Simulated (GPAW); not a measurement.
# Cost against accuracy in the optics of HfMoC2

How far do the settings move the optical read-outs of HfMoC2?

Program: GPAW 26.7.0. Level of theory: DFT, revPBE, plane-wave PAW (GPAW data sets), scalar-relativistic, RPA, optical limit. Results are calculated unless marked as measured.

## Step 1: Set-up

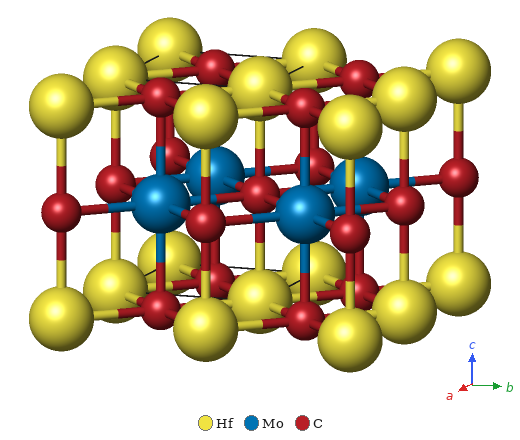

The cell as given, slightly off an axis (hafnium yellow, molybdenum blue, carbon red). 2×2×1 cells are drawn. Some periodic images of atoms are drawn too.

## Step 2: Ground state

First the ground state: is it a metal or has it a gap?

This step: DFT, revPBE, plane-wave PAW (GPAW data sets), scalar-relativistic, ground state (GPAW 26.7.0).

gs.py reads:

```python
from ase import Atoms
from ase.dft.bandgap import bandgap
from gpaw import GPAW, PW, FermiDirac

atoms = Atoms(['Hf', 'Mo', 'C', 'C'],
              cell=[[3.19142300, 0.00000000, 0.00000000],
                    [0.00000000, 3.19142300, 0.00000000],
                    [0.00000000, 0.00000000, 4.48516400]],
              scaled_positions=[[0.00000000, 0.00000000, 0.00000000],
                                [0.50000000, 0.50000000, 0.50000000],
                                [0.50000000, 0.50000000, 0.00000000],
                                [0.00000000, 0.00000000, 0.50000000]],
              pbc=[True, True, True])
atoms.calc = GPAW(mode=PW(450), xc='revPBE', kpts={'size': (7, 7, 5), 'gamma': True},
                  occupations=FermiDirac(0.05), maxiter=150, txt='gs.txt')
print('energy (eV)', atoms.get_potential_energy())
print('Fermi level (eV)', atoms.calc.get_fermi_level())
print('valence electrons', atoms.calc.get_number_of_electrons())
print('gap (eV)', bandgap(atoms.calc, output=None)[0])
print('direct gap (eV)', bandgap(atoms.calc, direct=True, output=None)[0])
atoms.calc.write('gs.gpw')
```

On the command line:

```sh
OMP_NUM_THREADS=1 python gs.py
```

Numbers of over 12 decimals in the logs are rounded to 6 here.

Output:

```text
__  _  _
 | _ |_)|_||  |
 |__||  | ||/\| - 26.7.0

Versions:
  Python: 3.12.14
  ASE:    3.29.0
  Numpy:  2.5.5
  Scipy:  1.18.1
  Libxc:  7.0.0

Input parameters:
  mode=PW(ecut=450.000000),
  kpts=MonkhorstPack(size=(7, 7, 5), gamma=True),
  maxiter=150,
  occupations=Occupations(name='fermi-dirac', width=0.05, fixmagmom=False),
  xc=XC(name='revPBE')

Diagonalizing LCAO Hamiltonian
Converting LCAO to pw mode
[...]
|          0 |       -49.283 |     2.000 |
|        ... |               |           |
|         10 |         8.851 |     2.000 |
|         11 |         9.086 |     2.000 |
[...]
|         23 |        17.437 |     0.000 |
|         24 |        17.437 |     0.000 |

No gap
No difference between direct/indirect transitions

--- standard output ---
energy (eV) -36.920267
Fermi level (eV) 12.787997
valence electrons 34.0
gap (eV) 0.0
direct gap (eV) 0.0
[key lines of the parts left out:]
Converged in 11 steps
Free energy:     -36.927955
dipole moment: (-17.880604, -17.880604, -25.122548)  # |e|*Ang
```

It took 13 s on 1 thread of Arm Neoverse V2, shared host; peak memory 0.16 GiB.

Read-outs, printed or worked out from the files:

```
energy       : -36.92 eV
Fermi energy : 12.79 eV
electrons    : 34
```

There are states at the Fermi level within the smearing, so the occupations stay smeared and the carriers get a Drude term.

## Step 3: Bands for the response

The response needs many more empty bands than the density does.

This step: DFT, revPBE, plane-wave PAW (GPAW data sets), scalar-relativistic, bands at fixed density (GPAW 26.7.0).

nscf.py reads:

```python
from ase.dft.bandgap import bandgap
from gpaw import GPAW, FermiDirac

calc = GPAW('gs.gpw').fixed_density(kpts={'size': (10, 10, 8), 'gamma': True}, nbands=39, convergence={'bands': 33},
                                    occupations=FermiDirac(0.05), txt='nscf.txt')
print('gap (eV)', bandgap(calc, output=None)[0])
print('direct gap (eV)', bandgap(calc, direct=True, output=None)[0])
calc.write('full.gpw', mode='all')
```

On the command line:

```sh
OMP_NUM_THREADS=1 python nscf.py
```

Output:

```text
Diagonalizing LCAO Hamiltonian
Converting LCAO to pw mode
convergence criteria:
- Maximum integral of absolute [eigenst]ate change: 4e-08 eV^2 / valence electron
maximum number of iterations: 150

SCF iterations
|iter     |      energy | eigst |  dens |
|iter:   1||             | +1.66 |       |
|iter:   2||             | +0.81 |       |
|iter:   3||             | -0.28 |       |
[...]
|iter:   9||             | -5.84 |       |
|iter:  10||             | -6.69 |       |
|iter:  11||             | -7.42c|       |
SCF steps: 11
  __  _  _
 | _ |_)|_||  |
 |__||  | ||/\| - 26.7.0

Versions:
  Python: 3.12.14
  ASE:    3.29.0
  Numpy:  2.5.5
  Scipy:  1.18.1
  Libxc:  7.0.0

Input parameters:
  mode=PW(ecut=450.000000),
  convergence={'bands': 33},
  gpts=array([16, 16, 24]),
  kpts=MonkhorstPack(size=(10, 10, 8), gamma=True),
  maxiter=150,
  nbands=39,
  occupations=Occupations(name='fermi-dirac', width=0.05, fixmagmom=False),
  parallel={},
  xc=XC(name='revPBE')

--- standard output ---
gap (eV) 0.0
direct gap (eV) 0.0
```

Elapsed: 58 s, on 1 thread; peak memory 0.25 GiB.

## Step 4: Dielectric function, RPA

Transitions between filled and empty bands, summed over the zone, give the optical response, so mesh, band count and broadening shape it.

The induced potential is part of this response.

This step: DFT, revPBE, plane-wave PAW (GPAW data sets), scalar-relativistic, RPA, optical limit (GPAW 26.7.0).

df.py reads:

```python
from gpaw.response.df import DielectricFunction

df = DielectricFunction('full.gpw', frequencies={'type': 'nonlinear', 'domega0': 0.03, 'omega2': 8},
                        ecut=30,
                        eta=0.1,
                        nbands=33,
                        rate=0.2,
                        txt='df.txt')
for direction in ['x', 'z']:
    df.get_dielectric_function(xc='RPA', direction=direction, filename=f'df_{direction}.csv')
```

On the command line:

```sh
OMP_NUM_THREADS=1 python df.py
```

Output:

```text
Using integrator: PointIntegrator
NonLinearFrequencyDescriptor(from 0.000 to 81.948 eV, 522 points)
Nonperiodic BCs:  [False False False]
Using integrator: PointIntegrator
NonLinearFrequencyDescriptor(from 0.000 to 81.948 eV, 522 points)
Nonperiodic BCs:  [False False False]
Using integrator: PointIntegrator

Calculating chi0 body with:
    Ground state adapter containing:
    Number of spins: 1
    Number of kpoints: 800
    Number of irreducible kpoints: 105
    Number of completely occupied states: 16
    Number of partially occupied states: 22

[...]
Integral kind: spectral function wings

Calculating drude chi0 with:
    Number of frequency points:522
    Plasma frequency decay rate: 0.2 eV

    Ground state adapter containing:
    Number of spins: 1
    Number of kpoints: 800
    Number of irreducible kpoints: 105
    Number of completely occupied states: 16
    Number of partially occupied states: 22

Symmetries of q_c:
    Direct symmetries (Uq -> q): 16
    Indirect symmetries (TUq -> q): 0
In total 16 allowed symmetries.

105 groups of equivalent kpoints. 86.875% reduction.

Integral kind: intraband
Plasma frequency:
[[5.69+0.j 0.  +0.j 0.  +0.j]
 [0.  +0.j 5.69+0.j 0.  +0.j]
 [0.  +0.j 0.  +0.j 5.13-0.j]]
```

Run time: 12 s. Hardware: 1 thread; peak memory 0.29 GiB.

The Im ε has structure finer than the step of the table below, so its rows give means over 1 eV, whole bins alone (the curve runs from 0.619 to 21.9 eV). Peaks (eV: height): E ∥ x 1.7: 22.5, 4.4: 13.0; E ∥ z 1.7: 11.9, 2.8: 17.7, 3.6: 15.3, 4.3: 14.5, 5.0: 12.5, 8.1: 9.44, 11.3: 6.20.

Sum at mesh points, not converged in k. Table of Im ε by photon energy; means over each step:

| photon energy (eV) | E ∥ x | E ∥ z |
| --- | --- | --- |
| 2 | 16.8 | 10.5 |
| 3 | 9.31 | 13.6 |
| 4 | 10.8 | 12.9 |
| 5 | 10.3 | 10.2 |
| 6 | 8.58 | 6.20 |
| 7 | 6.68 | 5.72 |
| 8 | 6.62 | 7.28 |
| 9 | 4.70 | 4.25 |
| 10 | 3.83 | 2.88 |
| 11 | 3.75 | 4.06 |
| 12 | 3.69 | 4.52 |
| 13 | 2.70 | 2.62 |
| 14 | 1.93 | 1.82 |
| 15 | 1.62 | 1.45 |
| 16 | 1.19 | 1.21 |
| 17 | 1.23 | 1.23 |
| 18 | 1.35 | 1.22 |
| 19 | 1.17 | 1.20 |
| 20 | 0.820 | 0.732 |
| 21 | 0.412 | 0.443 |

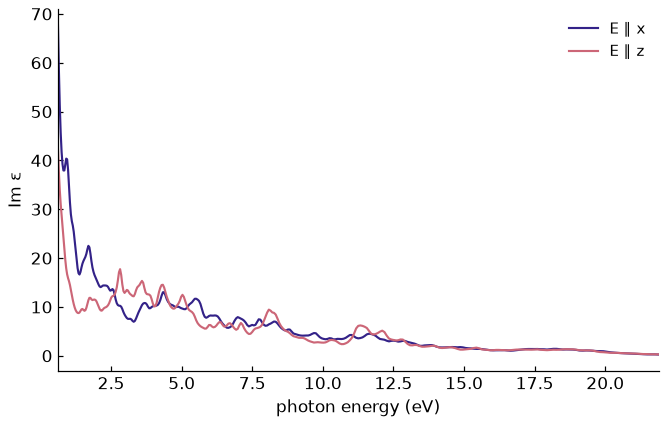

Im ε, plotted against photon energy.

## Step 5: Broadening, 0.02 eV

Only the lines' width or shape changes, not the transitions.

df.py reads:

```python
from gpaw.response.df import DielectricFunction

df = DielectricFunction('full.gpw', frequencies={'type': 'nonlinear', 'domega0': 0.03, 'omega2': 8},
                        ecut=30,
                        eta=0.02,
                        nbands=33,
                        rate=0.2,
                        txt='df.txt')
for direction in ['x']:
    df.get_dielectric_function(xc='RPA', direction=direction, filename=f'df_{direction}.csv')
```

On the command line:

```sh
OMP_NUM_THREADS=1 python df.py
```

Output:

```text
Using integrator: PointIntegrator
NonLinearFrequencyDescriptor(from 0.000 to 81.948 eV, 522 points)
Nonperiodic BCs:  [False False False]
Using integrator: PointIntegrator
NonLinearFrequencyDescriptor(from 0.000 to 81.948 eV, 522 points)
Nonperiodic BCs:  [False False False]
Using integrator: PointIntegrator

Calculating chi0 body with:
    Ground state adapter containing:
    Number of spins: 1
    Number of kpoints: 800
    Number of irreducible kpoints: 105
    Number of completely occupied states: 16
    Number of partially occupied states: 22

[...]
Integral kind: spectral function wings

Calculating drude chi0 with:
    Number of frequency points:522
    Plasma frequency decay rate: 0.2 eV

    Ground state adapter containing:
    Number of spins: 1
    Number of kpoints: 800
    Number of irreducible kpoints: 105
    Number of completely occupied states: 16
    Number of partially occupied states: 22

Symmetries of q_c:
    Direct symmetries (Uq -> q): 16
    Indirect symmetries (TUq -> q): 0
In total 16 allowed symmetries.

105 groups of equivalent kpoints. 86.875% reduction.

Integral kind: intraband
Plasma frequency:
[[5.69+0.j 0.  +0.j 0.  +0.j]
 [0.  +0.j 5.69+0.j 0.  +0.j]
 [0.  +0.j 0.  +0.j 5.13-0.j]]
```

Wall time 12 s (1 thread); peak memory 0.29 GiB.

The Im ε has structure finer than the step of the table below, so its rows give means over 2 eV, whole bins alone (the curve runs from 0.619 to 21.9 eV). Peaks (eV: height): base run 1.7: 22.5, 4.4: 13.0; broadening, 0.02 eV 0.9: 63.9, 1.2: 35.6, 1.7: 36.0, 2.6: 20.3, 4.3: 17.4.

The runs together. Im ε against photon energy; means over each step:

| photon energy (eV) | base run | broadening, 0.02 eV |
| --- | --- | --- |
| 2 | 16.8 | 17.0 |
| 4 | 9.88 | 9.91 |
| 6 | 8.51 | 8.59 |
| 8 | 6.33 | 6.42 |
| 10 | 3.88 | 3.84 |
| 12 | 3.54 | 3.59 |
| 14 | 2.01 | 1.98 |
| 16 | 1.25 | 1.21 |
| 18 | 1.33 | 1.35 |
| 20 | 0.799 | 0.791 |

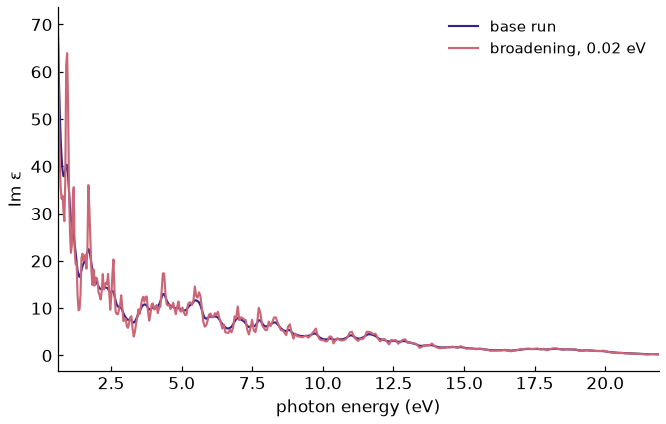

Im ε against photon energy.

## Step 6: Another setting tried

In this try the input is made faulty on purpose, to show what that does.

Edit df.py of step 5 so:

```diff
@@ -4,3 +4,3 @@
                         ecut=30,
-                        eta=0.02,
+                        eta=2.0,
                         nbands=33,
```

On the command line:

```sh
OMP_NUM_THREADS=1 python df.py
```

Output:

```text
Using integrator: PointIntegrator
NonLinearFrequencyDescriptor(from 0.000 to 81.948 eV, 522 points)
Nonperiodic BCs:  [False False False]
Using integrator: PointIntegrator
NonLinearFrequencyDescriptor(from 0.000 to 81.948 eV, 522 points)
Nonperiodic BCs:  [False False False]
Using integrator: PointIntegrator

Calculating chi0 body with:
    Ground state adapter containing:
    Number of spins: 1
    Number of kpoints: 800
    Number of irreducible kpoints: 105
    Number of completely occupied states: 16
    Number of partially occupied states: 22

    Linear response parametrization:
    q_c: [0.0, 0.0, 0.0]
    Number of frequency points: 522
    Planewave cutoff: 30.0
    Number of bands: 33
    Number of planewaves: 21
    Broadening (eta): 2.0

Integrating chi0 body.

Symmetries of q_c:
    Direct symmetries (Uq -> q): 16
    Indirect symmetries (TUq -> q): 0
In total 16 allowed symmetries.

105 groups of equivalent kpoints. 86.875% reduction.

Integral kind: spectral function

Calculating chi0 optical extensions with:
    Ground state adapter containing:
    Number of spins: 1
    Number of kpoints: 800
    Number of irreducible kpoints: 105
    Number of completely occupied states: 16
    Number of partially occupied states: 22

    Linear response parametrization:
    Number of frequency points: 522
    Planewave cutoff: 30.0
    Number of bands: 33
    Number of planewaves: 21
    Broadening (eta): 2.0
Integrating chi0 head and wings.

Symmetries of q_c:
    Direct symmetries (Uq -> q): 16
    Indirect symmetries (TUq -> q): 0
In total 16 allowed symmetries.

105 groups of equivalent kpoints. 86.875% reduction.

Integral kind: spectral function wings

Calculating drude chi0 with:
    Number of frequency points:522
    Plasma frequency decay rate: 0.2 eV

    Ground state adapter containing:
    Number of spins: 1
    Number of kpoints: 800
    Number of irreducible kpoints: 105
    Number of completely occupied states: 16
    Number of partially occupied states: 22

Symmetries of q_c:
    Direct symmetries (Uq -> q): 16
    Indirect symmetries (TUq -> q): 0
In total 16 allowed symmetries.

105 groups of equivalent kpoints. 86.875% reduction.

Integral kind: intraband
Plasma frequency:
[[5.69+0.j 0.  +0.j 0.  +0.j]
 [0.  +0.j 5.69+0.j 0.  +0.j]
 [0.  +0.j 0.  +0.j 5.13-0.j]]
```

It took 12 s on 1 thread; peak memory 0.29 GiB.

The run finished. A setting was moved off its sound value on purpose, so it serves as a test and not as the result.

The fault put into the input: a broadening of electronvolts.

The cure is to go back to the base run's input.

The Im ε has structure finer than the step of the table below, so its rows give means over 1 eV, whole bins alone (the curve runs from 0.619 to 21.9 eV). Peaks (eV: height): sound run 1.7: 22.5, 4.4: 13.0.

The runs together. The Im ε by photon energy; means over each step:

| photon energy (eV) | sound run | this run |
| --- | --- | --- |
| 2 | 16.8 | 8.01 |
| 3 | 9.31 | 7.22 |
| 4 | 10.8 | 7.00 |
| 5 | 10.3 | 6.75 |
| 6 | 8.58 | 6.27 |
| 7 | 6.68 | 5.66 |
| 8 | 6.62 | 5.05 |
| 9 | 4.70 | 4.43 |
| 10 | 3.83 | 3.88 |
| 11 | 3.75 | 3.43 |
| 12 | 3.69 | 3.02 |
| 13 | 2.70 | 2.59 |
| 14 | 1.93 | 2.19 |
| 15 | 1.62 | 1.85 |
| 16 | 1.19 | 1.59 |
| 17 | 1.23 | 1.40 |
| 18 | 1.35 | 1.24 |
| 19 | 1.17 | 1.08 |
| 20 | 0.820 | 0.885 |
| 21 | 0.412 | 0.697 |

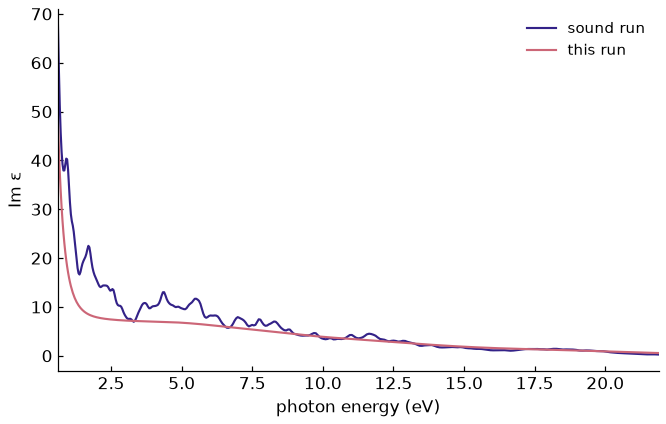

Im ε against photon energy.

## Step 7: Local-field cutoff, 15 eV

Local fields come from the short-wavelength part of the response; the cutoff sets how many plane waves describe it.

df.py reads:

```python
from gpaw.response.df import DielectricFunction

df = DielectricFunction('full.gpw', frequencies={'type': 'nonlinear', 'domega0': 0.03, 'omega2': 8},
                        ecut=15,
                        eta=0.1,
                        nbands=33,
                        rate=0.2,
                        txt='df.txt')
for direction in ['z']:
    df.get_dielectric_function(xc='RPA', direction=direction, filename=f'df_{direction}.csv')
```

On the command line:

```sh
OMP_NUM_THREADS=1 python df.py
```

Output:

```text
Using integrator: PointIntegrator
NonLinearFrequencyDescriptor(from 0.000 to 81.948 eV, 522 points)
Nonperiodic BCs:  [False False False]
Using integrator: PointIntegrator
NonLinearFrequencyDescriptor(from 0.000 to 81.948 eV, 522 points)
Nonperiodic BCs:  [False False False]
Using integrator: PointIntegrator

Calculating chi0 body with:
    Ground state adapter containing:
    Number of spins: 1
    Number of kpoints: 800
    Number of irreducible kpoints: 105
    Number of completely occupied states: 16
    Number of partially occupied states: 22

[...]
Integral kind: spectral function wings

Calculating drude chi0 with:
    Number of frequency points:522
    Plasma frequency decay rate: 0.2 eV

    Ground state adapter containing:
    Number of spins: 1
    Number of kpoints: 800
    Number of irreducible kpoints: 105
    Number of completely occupied states: 16
    Number of partially occupied states: 22

Symmetries of q_c:
    Direct symmetries (Uq -> q): 16
    Indirect symmetries (TUq -> q): 0
In total 16 allowed symmetries.

105 groups of equivalent kpoints. 86.875% reduction.

Integral kind: intraband
Plasma frequency:
[[5.69+0.j 0.  +0.j 0.  +0.j]
 [0.  +0.j 5.69+0.j 0.  +0.j]
 [0.  +0.j 0.  +0.j 5.13-0.j]]
```

It took 12 s on 1 thread; peak memory 0.28 GiB.

The local-field cutoff is low, so local fields may not be converged.

The Im ε has structure finer than the step of the table below, so its rows give means over 2 eV, whole bins alone (the curve runs from 0.619 to 21.9 eV). Peaks (eV: height): base run 1.7: 11.9, 2.8: 17.7, 3.6: 15.3, 4.3: 14.5, 5.0: 12.5, 8.1: 9.44, 11.3: 6.20; local-field cutoff, 15 eV 1.7: 11.8, 2.8: 17.7, 3.6: 15.3, 4.3: 14.5, 5.0: 12.5, 8.1: 9.24, 11.3: 6.23.

The runs together. Table of Im ε by photon energy; means over each step:

| photon energy (eV) | base run | local-field cutoff, 15 eV |
| --- | --- | --- |
| 2 | 11.4 | 11.4 |
| 4 | 12.3 | 12.3 |
| 6 | 7.09 | 7.08 |
| 8 | 6.22 | 6.12 |
| 10 | 3.01 | 2.99 |
| 12 | 4.40 | 4.57 |
| 14 | 1.81 | 1.91 |
| 16 | 1.27 | 1.34 |
| 18 | 1.25 | 1.12 |
| 20 | 0.769 | 0.517 |

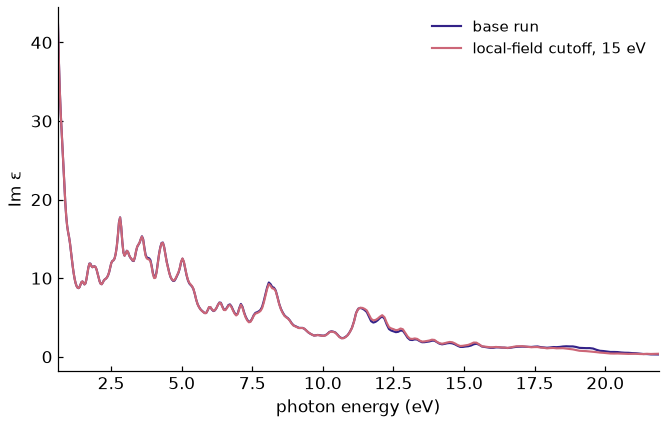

Im ε against photon energy.

## Step 8: Fewer bands

Transitions reach only as high as the empty bands summed, and the bands left out also lower the static response.

df.py reads:

```python
from gpaw.response.df import DielectricFunction

df = DielectricFunction('full.gpw', frequencies={'type': 'nonlinear', 'domega0': 0.03, 'omega2': 8},
                        ecut=30,
                        eta=0.1,
                        nbands=22,
                        rate=0.2,
                        txt='df.txt')
for direction in ['x']:
    df.get_dielectric_function(xc='RPA', direction=direction, filename=f'df_{direction}.csv')
```

On the command line:

```sh
OMP_NUM_THREADS=1 python df.py
```

Output:

```text
Using integrator: PointIntegrator
NonLinearFrequencyDescriptor(from 0.000 to 68.379 eV, 503 points)
Nonperiodic BCs:  [False False False]
Using integrator: PointIntegrator
NonLinearFrequencyDescriptor(from 0.000 to 68.379 eV, 503 points)
Nonperiodic BCs:  [False False False]
Using integrator: PointIntegrator

Calculating chi0 body with:
    Ground state adapter containing:
    Number of spins: 1
    Number of kpoints: 800
    Number of irreducible kpoints: 105
    Number of completely occupied states: 16
    Number of partially occupied states: 22

[...]
Integral kind: spectral function wings

Calculating drude chi0 with:
    Number of frequency points:503
    Plasma frequency decay rate: 0.2 eV

    Ground state adapter containing:
    Number of spins: 1
    Number of kpoints: 800
    Number of irreducible kpoints: 105
    Number of completely occupied states: 16
    Number of partially occupied states: 22

Symmetries of q_c:
    Direct symmetries (Uq -> q): 16
    Indirect symmetries (TUq -> q): 0
In total 16 allowed symmetries.

105 groups of equivalent kpoints. 86.875% reduction.

Integral kind: intraband
Plasma frequency:
[[5.69+0.j 0.  +0.j 0.  +0.j]
 [0.  +0.j 5.69+0.j 0.  +0.j]
 [0.  +0.j 0.  +0.j 5.13-0.j]]
```

The job ended after 7.9 s (1 thread; peak memory 0.29 GiB).

The runs together. Table of Im ε by photon energy; read off at these points:

| photon energy (eV) | base run | fewer bands |
| --- | --- | --- |
| 1.7 | 22.5 | 22.5 |
| 2.0 | 15.4 | 15.3 |
| 4.0 | 10.1 | 10.1 |
| 4.4 | 12.7 | 12.5 |
| 6.0 | 8.20 | 6.50 |
| 8.0 | 6.16 | - |
| 10.0 | 3.49 | - |
| 12.0 | 3.52 | - |
| 14.0 | 1.92 | - |
| 16.0 | 1.11 | - |
| 18.0 | 1.31 | - |
| 20.0 | 0.865 | - |

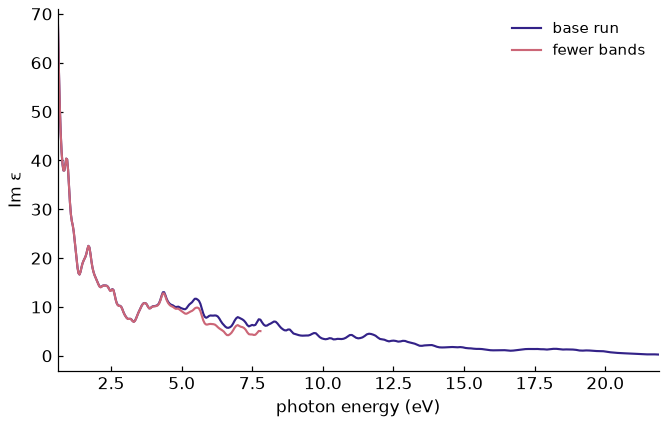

Im ε, plotted against photon energy.

## Step 9: Results

In words: The carriers' damping of 0.2 eV is typed, not computed; it shapes the response at the lowest energies. Spin-orbit coupling is left out although heavy atoms are present. The curves end at 22 eV, about where the summed bands run out. In this version of GPAW the matrix elements of the optical limit are incomplete, which can lower ε − 1 by up to a tenth where first-row anions or d states rule, and shift it by more in d metals. GPAW's carrier term has the form −ωp²/(ω + i·rate)², which damps like twice the rate and fails at low energy, so the curves leave the lowest energies out. In the base run the sum runs over mesh points 0.20 Å⁻¹ apart with no interpolation, so peaks are partly noise of the mesh, and the Drude plasma energy, a sum over the Fermi surface, isn't converged.

[Machine, clock and banner lines and Python warnings are left out of the logs.]

[Logs are printed without paths, hosts, clocks, repeated set-up lines and the standing remarks that a program may print on its own settings, such as how far it seeks lower states.]

[Hosts, paths, dates, database ids (printed as entryN), source tags and the programs' standing remarks are cut or masked in the printed files.]
